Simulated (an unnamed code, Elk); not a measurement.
# Polarisability and absorbance of two-dimensional WSO (model structure)

Wanted: the polarisability per area and the absorbance of a WSO (model structure) sheet. The structure is a model built here, which may or may not match a known phase. The cell is first relaxed with the unnamed code.

Program: Elk 11.2.3 (patched build). Level of theory: DFT, PBE, all-electron APW+lo, Dirac cores, scalar-relativistic bands, independent-particle optical response without local fields. Results are calculated unless marked as measured.

**1. The starting structure**

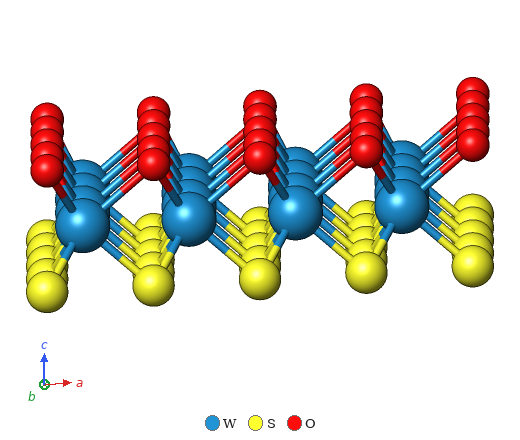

The starting structure, seen nearly edge on (tungsten blue, sulfur yellow, oxygen red). 4×4×1 cells are drawn. Bonds to atoms that aren't drawn are left out. Some periodic images of atoms are drawn too.

The cell holds 3 atoms: 1 W, 1 S and 1 O. Its edges and angles: a = 2.860 Å, b = 2.860 Å, c = 29.470 Å, α = 90.0°, β = 90.0°, γ = 60.0°. The S of the upper face replaced by O in a single layer of WS2. Vacuum lies along c. The height across the vacuum is the one that the program set for its solve, not the one typed.

Structure file:

```cif
data_structure
_symmetry_space_group_name_H-M 'P 1'
_symmetry_Int_Tables_number 1
_cell_length_a 2.8600
_cell_length_b 2.8600
_cell_length_c 29.4700
_cell_angle_alpha 90.000
_cell_angle_beta 90.000
_cell_angle_gamma 60.000
_cell_volume 208.76
loop_
_atom_site_label
_atom_site_type_symbol
_atom_site_fract_x
_atom_site_fract_y
_atom_site_fract_z
_atom_site_occupancy
W1 W 0.33333 0.33333 0.32400 1
S2 S 0.00000 0.00000 0.27647 1
O3 O 0.00000 0.00000 0.37267 1
```

**2. Relaxation**

Spectra hang on bond lengths, so the cell is first brought to its minimum.

This step: DFT, PBE, plane-wave PAW, default files, scalar-relativistic, relaxation (unnamed code).

input.yaml reads:

```yaml
crystal:
  lattice:
    - [2.8600274251, 0.0, 0.0]
    - [1.4300137125, 2.4768564056, 0.0]
    - [0.0, 0.0, 19.130357]
  atoms:
    - { symbol: W, position: [0.3333333333, 0.3333333333, 0.49911008] }
    - { symbol: S, position: [0.0, 0.0, 0.4259033] }
    - { symbol: O, position: [0.0, 0.0, 0.5740967] }
  periodic: [true, true, false]
kpoints:
  mp_grid: { grid: [9, 9, 1] }
scf:
  occupations: { method: fermi_dirac, width: 0.05 }
hamiltonian:
  xc: pbe
output:
  forces: true
  stress: true
relax:
  f_tol: 0.02
  max_steps: 50
  cell: {}
```

On the command line:

```sh
$ dft run input.yaml --threads 4 --pin off --max-ram 8192MiB --backend cpu --events-out ev --progress --plain --runs-dir out
```

Numbers of over 12 decimals in the logs are rounded to 6 here.

Log:

```text
Warning: crystal.periodic: the lattice vector that does not repeat stood 0.000° off the slab's normal, 19.130 Å along it as the deck builds it. The run solves the slab on a vector along the normal, 29.470 Å long, with every atom where it was (on the deck's vector they left 16.30 Å outside them, and the widest stretch free of ions among them is 1.43 Å). A fractional position that the run reports is one of the run's ce [...]
crystal.periodic: the lattice vector that does not repeat stood 0.000° off the slab's normal, 19.130 Å along it as the deck builds it. The run solves the slab on a vector along the normal, 29.470 Å long, with every atom where it was (on the deck's vector they left 16.30 Å outside them, and the widest stretch free of ions among them is 1.43 Å). A fractional position that the run reports is one of the run's cell, which [...]
Engine: dft, aarch64-unknown-linux-gnu
Pseudopotentials: kind: paw
Pseudopotential: W, paw, valence charge 14, recommended cutoff 420 eV (normal), W.paw
Pseudopotential: S, paw, valence charge 6, recommended cutoff 420 eV (normal), S.paw
Pseudopotential: O, paw, valence charge 6, recommended cutoff 420 eV (normal), O.paw
Functional definition: PBE
  parameter kappa = 0.804
  parameter beta = 0.066725
  exchange = pbe_x(kappa = kappa, mu = beta*pi^2/3)
  correlation = pbe_c(beta = beta)
Crystal: 3 atoms, lattice volume = 208.762 Å³
Basis set: ecut = 420 eV, 4083 PW (Γ), exchange–correlation on 40×40×400 points (8 copies of the dense FFT grid, shifted against one another)
Bands: 17, of which v1, the nominal top of the filled ones, is band 13 counted from 1 (12 counted from 0)
Symmetry: 6 space group operations
Space group: P3m1 (ITA 156), of the structure as read, at distance tolerance 5.9e-5 Å
k-points: 12 of 81 (time reversal used)
Non-local potential: W, projectors of the file, l = 0: 3, l = 1: 2, l = 2: 2, l = 3: 1
Non-local potential: S, projectors of the file, l = 0: 2, l = 1: 2, l = 2: 2
Non-local potential: O, projectors of the file, l = 0: 2, l = 1: 2, l = 2: 1
PAW form: soft (Blöchl's): semilocal exchange-correlation on the pseudo side does not see the compensation charge
PAW one-centre angular grid: W, 590 points (default); XC on 64 Gauss nodes
PAW one-centre angular grid: S, 110 points (default); XC on 64 Gauss nodes
PAW one-centre angular grid: O, 110 points (default); XC on 64 Gauss nodes
Initial density: superposition of atomic densities (neutral atoms: chi_scale 0, normalization atom), corrected by the library's trained network
Initial wavefunctions: pseudopotential atomic-orbital guess
Functional: x = pbe(κ = 0.804, μ = 0.219515), c = pbe(β = 0.066725)
SCF iter   1: F=—  HF=-11853.947393 eV  |F-HF|=—  |Δ(HF+E_count)|=         —  Δρ=1.30e-2  dr2=1.71e0  ethr=1.77e-3  ⟨swp⟩=15.5  Hψ=2241  notcnv=0
preconditioner: auto → Resta (q_TF=auto, 1.928 Å⁻¹)  ε∞=2.1  [insulator: Δε(μ)=2.135 eV  Ē_g=10.376 eV  σ=0.050 eV  W_gap=1.00  n_scr=18 (ndim 8)  ℏωp=10.9 eV  f_vac=0.788  D(μ)=0.00/eV (n_scr^D=0)  ε∞_Penn≈2.1  vacuum switching on, ρ_ref=7.8e-3 e/Å³]
SCF iter   2: F=—  HF=-11854.437293 eV  |F-HF|=—  |Δ(HF+E_count)|=   4.90e-1  Δρ=2.93e-2  dr2=6.09e0  ethr=1.77e-3  ⟨swp⟩=6.2  Hψ=747  notcnv=0  recentre
SCF iter   3: F=—  HF=-11853.800581 eV  |F-HF|=—  |Δ(HF+E_count)|=   6.37e-1  Δρ=3.15e-3  dr2=1.22e-2  ethr=1.77e-3  ⟨swp⟩=5.3  Hψ=620  notcnv=0
SCF iter   4: F=—  HF=-11853.808595 eV  |F-HF|=—  |Δ(HF+E_count)|=   8.01e-3  Δρ=3.23e-3  dr2=5.42e-2  ethr=4.70e-5  ⟨swp⟩=4.2  Hψ=747  notcnv=0
SCF iter   5: F=—  HF=-11853.803110 eV  |F-HF|=—  |Δ(HF+E_count)|=   5.49e-3  Δρ=6.85e-4  dr2=6.30e-3  ethr=4.70e-5  ⟨swp⟩=3.2  Hψ=402  notcnv=0
SCF iter   6: F=—  HF=-11853.802703 eV  |F-HF|=—  |Δ(HF+E_count)|=   4.06e-4  Δρ=2.98e-4  dr2=4.31e-4  ethr=2.42e-5  ⟨swp⟩=2.5  Hψ=308  notcnv=0
SCF iter   7: F=—  HF=-11853.802675 eV  |F-HF|=—  |Δ(HF+E_count)|=   2.79e-5  Δρ=8.81e-5  dr2=3.59e-5  ethr=1.66e-6  ⟨swp⟩=3.7  Hψ=459  notcnv=0
SCF iter   8: F=—  HF=-11853.802605 eV  |F-HF|=—  |Δ(HF+E_count)|=   7.01e-5  Δρ=1.14e-5  dr2=3.79e-7  ethr=1.38e-7  ⟨swp⟩=4.0  Hψ=484  notcnv=0
SCF iter   9: F=-11853.802605 eV  HF=-11853.802605 eV  |F-HF|=9.77e-9  |Δ(HF+E_count)|=   1.14e-7  Δρ=4.23e-6  dr2=5.45e-8  ethr=3.85e-10  ⟨swp⟩=9.3  Hψ=1274  notcnv=0
SCF 1 converged in 9 iterations: F = -11853.802605 eV  dr2 = 5.45e-8
  greatest PAW one-centre occupation: 0.999 electrons in one spin orbital (limit 2), on the W atom at site 0 (counted from 0), in its partial waves of l = 0
relax step   1: F+E_penalty+E_count = -11853.80260520 eV  Δ(F+E_penalty+E_count) = +0.000e0 eV  max|allowed force component| = 1.238e1 eV/Å  Δτ_max = 0.0000 Å  P = +24.342 N/m  Ω = 208.762 Å³  fix = [c, alpha, beta]  reactions: c +0.000 N/m  (9 SCF iters, dr2 threshold 1.00e-7 eV, accepted)
Crystal: 3 atoms, lattice volume = 229.689 Å³
Basis set: ecut = 420 eV, 4359 PW (Γ), exchange–correlation on 40×40×400 points (8 copies of the dense FFT grid, shifted against one another)
Initial density: handed on by an earlier stage of this run
Initial wavefunctions: those handed on with the density
iter 1 solved again at ethr=2.28e-3 eV; its pass at ethr=3.10e-3 eV (dr2=5.93e-1 eV) is discarded
SCF iter   1: F=—  HF=-11855.757233 eV  |F-HF|=—  |Δ(HF+E_count)|=         —  Δρ=1.77e-2  dr2=5.93e-1  ethr=2.28e-3  ⟨swp⟩=1.0  Hψ=2319  notcnv=0
preconditioner: auto → none  [insulator: Δε(μ)=1.455 eV  Ē_g=10.344 eV  σ=0.050 eV  W_gap=1.00  n_scr=16 (ndim 8)  ℏωp=10.4 eV  f_vac=0.789  D(μ)=0.00/eV (n_scr^D=0)  ε∞_Penn≈2.0]
SCF iter   2: F=—  HF=-11855.720180 eV  |F-HF|=—  |Δ(HF+E_count)|=   3.71e-2  Δρ=1.23e-2  dr2=7.76e-1  ethr=2.28e-3  ⟨swp⟩=4.0  Hψ=515  notcnv=0
SCF iter   3: F=—  HF=-11855.650765 eV  |F-HF|=—  |Δ(HF+E_count)|=   6.94e-2  Δρ=5.57e-3  dr2=4.71e-1  ethr=2.28e-3  ⟨swp⟩=4.0  Hψ=501  notcnv=0
SCF iter   4: F=—  HF=-11855.609746 eV  |F-HF|=—  |Δ(HF+E_count)|=   4.10e-2  Δρ=3.90e-3  dr2=3.26e-2  ethr=1.81e-3  ⟨swp⟩=3.0  Hψ=342  notcnv=0
SCF iter   5: F=—  HF=-11855.606160 eV  |F-HF|=—  |Δ(HF+E_count)|=   3.59e-3  Δρ=2.13e-3  dr2=5.32e-3  ethr=1.26e-4  ⟨swp⟩=3.1  Hψ=469  notcnv=0
SCF iter   6: F=—  HF=-11855.606946 eV  |F-HF|=—  |Δ(HF+E_count)|=   7.86e-4  Δρ=5.65e-4  dr2=3.28e-4  ethr=2.05e-5  ⟨swp⟩=3.6  Hψ=452  notcnv=0
SCF iter   7: F=—  HF=-11855.607015 eV  |F-HF|=—  |Δ(HF+E_count)|=   6.92e-5  Δρ=1.53e-4  dr2=2.34e-5  ethr=1.26e-6  ⟨swp⟩=3.4  Hψ=399  notcnv=0
SCF iter   8: F=—  HF=-11855.607038 eV  |F-HF|=—  |Δ(HF+E_count)|=   2.29e-5  Δρ=3.13e-5  dr2=1.40e-6  ethr=8.99e-8  ⟨swp⟩=3.2  Hψ=449  notcnv=0
[...]
Crystal: 3 atoms, lattice volume = 229.824 Å³
iter 1 solved again at ethr=1.07e-4 eV; its pass at ethr=3.10e-3 eV (dr2=2.78e-2 eV) is discarded
SCF iter   1: F=—  HF=-11855.671590 eV  |F-HF|=—  |Δ(HF+E_count)|=         —  Δρ=3.73e-3  dr2=2.66e-2  ethr=1.07e-4  ⟨swp⟩=3.3  Hψ=1926  notcnv=0
preconditioner: auto → none  [insulator: Δε(μ)=1.598 eV  Ē_g=10.066 eV  σ=0.050 eV  W_gap=1.00  n_scr=16 (ndim 8)  ℏωp=10.4 eV  f_vac=0.788  D(μ)=0.00/eV (n_scr^D=0)  ε∞_Penn≈2.1]
SCF iter   2: F=—  HF=-11855.662467 eV  |F-HF|=—  |Δ(HF+E_count)|=   9.12e-3  Δρ=1.03e-3  dr2=2.09e-3  ethr=1.02e-4  ⟨swp⟩=2.7  Hψ=395  notcnv=0
SCF iter   3: F=—  HF=-11855.663391 eV  |F-HF|=—  |Δ(HF+E_count)|=   9.24e-4  Δρ=1.04e-3  dr2=1.22e-2  ethr=8.04e-6  ⟨swp⟩=4.1  Hψ=533  notcnv=0
SCF iter   4: F=—  HF=-11855.662312 eV  |F-HF|=—  |Δ(HF+E_count)|=   1.08e-3  Δρ=4.31e-4  dr2=1.09e-3  ethr=8.04e-6  ⟨swp⟩=3.2  Hψ=400  notcnv=0
SCF iter   5: F=—  HF=-11855.662247 eV  |F-HF|=—  |Δ(HF+E_count)|=   6.53e-5  Δρ=1.99e-4  dr2=8.19e-5  ethr=4.21e-6  ⟨swp⟩=2.5  Hψ=288  notcnv=0
SCF iter   6: F=—  HF=-11855.662225 eV  |F-HF|=—  |Δ(HF+E_count)|=   2.19e-5  Δρ=6.56e-5  dr2=7.63e-6  ethr=3.15e-7  ⟨swp⟩=3.4  Hψ=396  notcnv=0
SCF iter   7: F=—  HF=-11855.662225 eV  |F-HF|=—  |Δ(HF+E_count)|=   3.59e-7  Δρ=2.51e-5  dr2=5.95e-7  ethr=2.94e-8  ⟨swp⟩=3.2  Hψ=449  notcnv=0
SCF iter   8: F=-11855.662225 eV  HF=-11855.662225 eV  |F-HF|=6.22e-8  |Δ(HF+E_count)|=   1.61e-7  Δρ=5.69e-6  dr2=9.67e-8  ethr=1.15e-9  ⟨swp⟩=8.2  Hψ=1065  notcnv=0
SCF 3 converged in 8 iterations: F = -11855.662225 eV  dr2 = 9.67e-8
relax step   3: F+E_penalty+E_count = -11855.66222515 eV  Δ(F+E_penalty+E_count) = -5.519e-2 eV  max|allowed force component| = 2.700e-2 eV/Å  Δτ_max = 0.0464 Å  P = +0.008 N/m  Ω = 229.824 Å³  energy of the carried Pulay correction = -8.491e-3 eV  fix = [c, alpha, beta]  reactions: c +0.000 N/m  (8 SCF iters, dr2 threshold 3.00e-7 eV, accepted)
[...]
relax step   4: F+E_penalty+E_count = -11855.66218667 eV  Δ(F+E_penalty+E_count) = +3.848e-5 eV  max|allowed force component| = 9.204e-4 eV/Å  Δτ_max = 0.0014 Å  P = -0.039 N/m  Ω = 229.984 Å³  energy of the carried Pulay correction = -8.552e-3 eV  fix = [c, alpha, beta]  reactions: c -0.000 N/m  (6 SCF iters, dr2 threshold 4.56e-8 eV, accepted)
[...]
relax step   5: F+E_penalty+E_count = -11855.67702193 eV  Δ(F+E_penalty+E_count) = -1.484e-2 eV  max|allowed force component| = 3.217e-3 eV/Å  Δτ_max = 0.0000 Å  P = +0.291 N/m  Ω = 229.984 Å³  fix = [c, alpha, beta]  reactions: c +0.000 N/m  stress off target by 2.91e-1 N/m on what of the cell is left free  SCF on the basis re-selected at this cell (its energy is not comparable with the rows above)  (10 SCF iters)
[...]
relax step   6: F+E_penalty+E_count = -11855.67701639 eV  Δ(F+E_penalty+E_count) = +5.536e-6 eV  max|allowed force component| = 1.250e-2 eV/Å  Δτ_max = 0.0013 Å  P = +0.070 N/m  Ω = 230.413 Å³  energy of the carried Pulay correction = -1.578e-4 eV  fix = [c, alpha, beta]  reactions: c +0.000 N/m  (6 SCF iters, dr2 threshold 1.28e-7 eV, accepted)
[...]
relax step   7: F+E_penalty+E_count = -11855.67698304 eV  Δ(F+E_penalty+E_count) = +3.336e-5 eV  max|allowed force component| = 6.757e-3 eV/Å  Δτ_max = 0.0004 Å  P = -0.013 N/m  Ω = 230.527 Å³  energy of the carried Pulay correction = -2.000e-4 eV  fix = [c, alpha, beta]  reactions: c -0.000 N/m  (6 SCF iters, dr2 threshold 7.34e-9 eV, accepted)
iter 1 solved again at ethr=2.88e-7 eV; its pass at ethr=3.10e-3 eV (dr2=7.48e-5 eV) is discarded
SCF iter   1: F=—  HF=-11855.677118 eV  |F-HF|=—  |Δ(HF+E_count)|=         —  Δρ=1.63e-5  dr2=3.17e-8  ethr=2.88e-7  ⟨swp⟩=6.8  Hψ=3198  notcnv=0
eigensolver tolerance schedule: the retry pair's looser diagonalisation over-reported the residual by 2354.23 of it (diagonalisation noise at 0.28 of the residual, at the tolerance the schedule requests for it); recorded, not acted on — ethr = c·dr2/N_el stays at c = 1.0e-1
SCF iter   2: F=—  HF=-11855.677174 eV  |F-HF|=—  |Δ(HF+E_count)|=   5.59e-5  Δρ=8.06e-6  dr2=2.02e-8  ethr=1.22e-10  ⟨swp⟩=6.4  Hψ=801  notcnv=0
SCF iter   3: F=—  HF=-11855.677214 eV  |F-HF|=—  |Δ(HF+E_count)|=   4.00e-5  Δρ=5.21e-6  dr2=1.18e-7  ethr=7.78e-11  ⟨swp⟩=4.5  Hψ=508  notcnv=0  recentre
SCF iter   4: F=—  HF=-11855.677228 eV  |F-HF|=—  |Δ(HF+E_count)|=   1.40e-5  Δρ=1.93e-6  dr2=3.48e-8  ethr=7.78e-11  ⟨swp⟩=3.3  Hψ=362  notcnv=0
SCF iter   5: F=—  HF=-11855.677231 eV  |F-HF|=—  |Δ(HF+E_count)|=   2.96e-6  Δρ=8.00e-7  dr2=3.57e-10  ethr=7.78e-11  ⟨swp⟩=3.0  Hψ=304  notcnv=0
SCF iter   6: F=—  HF=-11855.677232 eV  |F-HF|=—  |Δ(HF+E_count)|=   1.11e-6  Δρ=3.94e-7  dr2=4.17e-11  ethr=1.37e-12  ⟨swp⟩=4.4  Hψ=568  notcnv=0
SCF iter   7: F=-11855.677233 eV  HF=-11855.677233 eV  |F-HF|=4.53e-8  |Δ(HF+E_count)|=   7.77e-7  Δρ=1.07e-7  dr2=1.77e-11  ethr=1.00e-12  ⟨swp⟩=12.3  Hψ=1533  notcnv=0
SCF 8 converged in 7 iterations: F = -11855.677233 eV  dr2 = 1.77e-11
relax step   8: F+E_penalty+E_count = -11855.67723295 eV  Δ(F+E_penalty+E_count) = -2.499e-4 eV  max|allowed force component| = 6.758e-3 eV/Å  Δτ_max = 0.0000 Å  P = -0.011 N/m  Ω = 230.527 Å³  fix = [c, alpha, beta]  reactions: c -0.000 N/m  stress off target by 1.08e-2 N/m on what of the cell is left free  SCF on the basis re-selected at this cell (its energy is not comparable with the rows above)  (7 SCF iters)
basis re-selected at this cell: Δ(F+E_penalty+E_count) = -2.499e-4 eV, ΔP = +0.002 N/m vs the last step (what re-selecting the basis moved, of the pressure what is left beyond the Pulay correction that the steps carried, after the strain that the cell walked since its last selection, with what the two solves' SCF thresholds leave and, on support functions, any second-order correction that the steps lacked; it is no m [...]
SCF converged after 7 iterations
Free energy (F): -11855.677233 eV
Harris-Foulkes:  -11855.677233 eV  (|F-HF|=4.53e-8)
Internal energy: -11855.677233 eV  (E = F + TS)
E sigma→0 (E₀):  -11855.677233 eV
Entropy (-TS):   -0.000000 eV (-0.000 meV/atom)
Fermi energy:    -4.855362 eV
--- Per-component energies (eV) ---
  E_band       = -655.997791
  E_kinetic    = 732.618154
  E_local      = -49182.648500  (includes V_loc(G=0)·N_el)
  E_nonlocal   = 76.055446
  E_hartree    = 24151.807855
  E_xc         = -438.070396
  E_vxc        = -420.683555  (∫ρ·V_xc dr)
  E_paw        = -9320.189971  (= ΣΔE_a)
  E_vpaw       = -164.957266  (= ΣTr[D̂ρ^β])
  E_aug_tail   = 0.002362  (compensation charges beyond the density's cutoff)
  E_ewald      = 22124.747817
  E_smearing   = -0.000000  (= −TS)
  E_closure    = 0.000000  (closes the sum)
  Σ components = -11855.677233   (vs F -11855.677233, Δ=0.00e0)
--- Forces (eV/Å), atoms counted from 1 ---
  atom   1  W      0.00000000    -0.00000000    -0.00587548
  atom   2  S      0.00000000     0.00000000     0.00675766
  atom   3  O      0.00000000    -0.00000000    -0.00088275
  max |Σ_I F_I| component: 5.71e-7 eV/Å
--- 2D stress c σ (N/m, compression-positive) ---
       -0.010830      -0.000000       0.000000
       -0.000000      -0.010830       0.000000
        0.000000       0.000000      -0.000000
  P = ½ c Tr σ = -0.0108 N/m
--- Relaxed structure (6 steps of the walk, 6 accepted, 2 SCFs on fresh bases) ---
  F+E_penalty+E_count = -11855.67723295 eV   max|allowed force component| = 6.758e-3 eV/Å   (the final SCF, on the basis selected at the relaxed cell)
  cell:  # Å, volume = 230.5266 Å³
    - [3.005420, 3.0334987757395523e-11, 0]
    - [1.502710, 2.602770, 0]
    - [0, 0, 29.469985]
  atoms:
    - { symbol: W, position: [0.333333, 0.333333, 0.329690] }
    - { symbol: S, position: [-3.383335828935309e-17, 1.130782710290298e-17, 0.274208] }
    - { symbol: O, position: [-3.5367278210142675e-17, 1.1307827102902972e-17, 0.369246] }
```

Run time: 10 s. Hardware: 4 threads of Arm Neoverse V2, shared host; peak memory 0.47 GiB.

With the open boundary the program solves in a cell lengthened to 29.5 Å along the normal; volumes below are of that cell.

Step by step:

| step | energy less that of the first step (eV) | largest force component (eV/Å) | volume (Å³) |
| --- | --- | --- | --- |
| 1 | 0.0000 | 12.3849 | 208.76 |
| 2 | -1.8044 | 1.5551 | 229.69 |
| 3 | -1.8596 | 0.0270 | 229.82 |
| 4 | -1.8596 | 0.0009 | 229.98 |
| 5* | -1.8744 | 0.0032 | 229.98 |
| 6 | -1.8744 | 0.0125 | 230.41 |
| 7 | -1.8744 | 0.0068 | 230.53 |
| 8* | -1.8746 | 0.0068 | 230.53 |

Relaxation steps marked * repeat the geometry before them on a plane-wave basis chosen anew for their cell, so energy and pressure can jump there.

The run keeps the 6 symmetry operations that it works with, so distortions that break them were not tested.

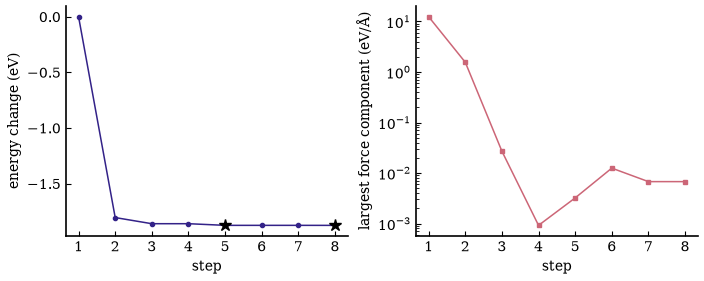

Energy and largest force along the relaxation. Stars mark steps on a basis chosen anew.

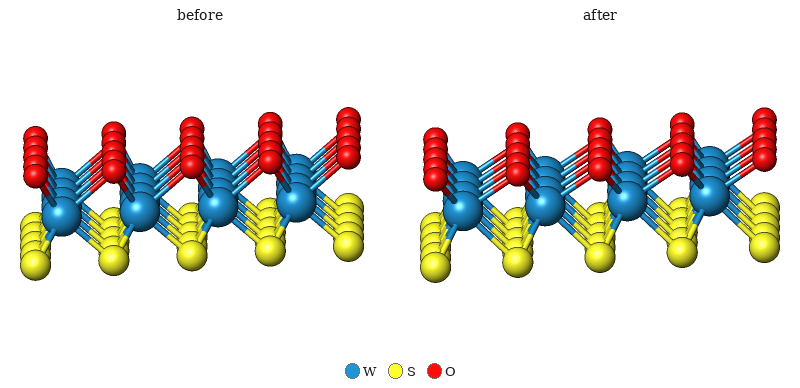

The structure before and after the relaxation, drawn at the same scale. Bonds to atoms that aren't drawn are left out.

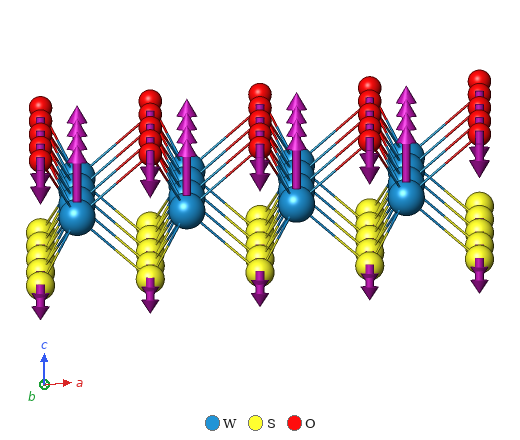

Displacements in the relaxation, exaggerated, measured against the changing cell; the longest in the cell stands for 0.17 Å. Bonds to atoms that aren't drawn are left out. 4×4×1 cells are drawn. Some periodic images of atoms are drawn too.

| cell as run | before | after | change |
| --- | --- | --- | --- |
| a (Å) | 2.860 | 3.005 | +5.1 % |
| b (Å) | 2.860 | 3.005 | +5.1 % |

The atoms that moved most (Å, along periodic axes as changes of fractional coordinates times the final cell, across vacuum about the mean position):

| atom | dx | dy | dz | length |
| --- | --- | --- | --- | --- |
| W1 | 0.000 | 0.000 | 0.168 | 0.168 |
| O3 | 0.000 | 0.000 | -0.101 | 0.101 |
| S2 | 0.000 | 0.000 | -0.067 | 0.067 |

Final coordinates:

```xyz
3
Lattice="3.0054 0.0000 0.0000 1.5027 2.6028 0.0000 0.0000 0.0000 29.4700" Properties=species:S:1:pos:R:3
W     1.5027    0.8676    9.7160
S     0.0000    0.0000    8.0809
O     0.0000    0.0000   10.8817
```

The relaxation ends with a largest force component of 0.0068 eV/Å.

(Continued in part 2 of 2.)

[Machine, clock and banner lines and Python warnings are left out of the logs.]

[Logs are printed without paths, hosts, clocks, repeated set-up lines and the standing remarks that a program may print on its own settings, such as how far it seeks lower states.]

[Hosts, paths, dates, database ids (printed as entryN), source tags and the programs' standing remarks are cut or masked in the printed files.]
